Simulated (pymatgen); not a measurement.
# NaAgC₂N₂ seen with X-rays and with neutrons

NaAgC₂N₂, monoclinic, space group C2/c (No. 15), a = 6.572 Å, b = 3.710 Å, c = 17.346 Å and β = 92.0°. The two patterns below are simulations from the same structure, for Co Kα radiation (1.7903 Å) and neutrons of 1.909 Å (without magnetic scattering). The axis Q = 4π sin θ/λ doesn’t depend on the wavelength, so lines of the same planes stand at the same place.

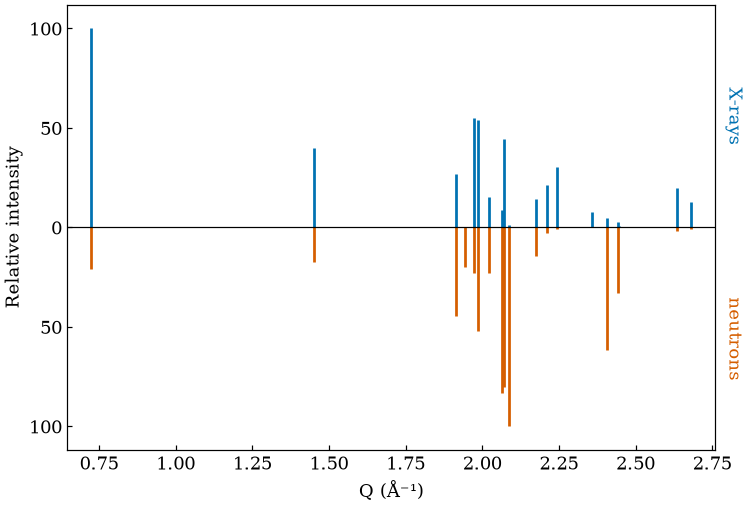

In the range that both cover, (002) (d = 8.667 Å) is the strongest line with X-rays and (112) (d = 3.010 Å) with neutrons. (112) goes from 1 % with X-rays to 100 % with neutrons. (002) goes from 100 % with X-rays to 21 % with neutrons. X-rays scatter from electrons, so Ag with 47 of them outweighs C with 6, and the atoms' scattering falls off towards high Q. Neutrons scatter from nuclei, without such a fall-off, and with scattering lengths that have nothing to do with the number of electrons: 5.9 fm for Ag, 3.6 fm for Na, 9.4 fm for N and 6.6 fm for C. Both patterns are scaled to their strongest line in the range shown; lines under about 0.5 % are missing.

Measured cost of the runs behind these results (pymatgen, NaAgC2N2), all on 1 thread of Arm Neoverse V2, shared host:

| run | wall time |
| --- | --- |
| X-ray powder pattern | 1.3 s |
| neutron powder pattern | 1.3 s |
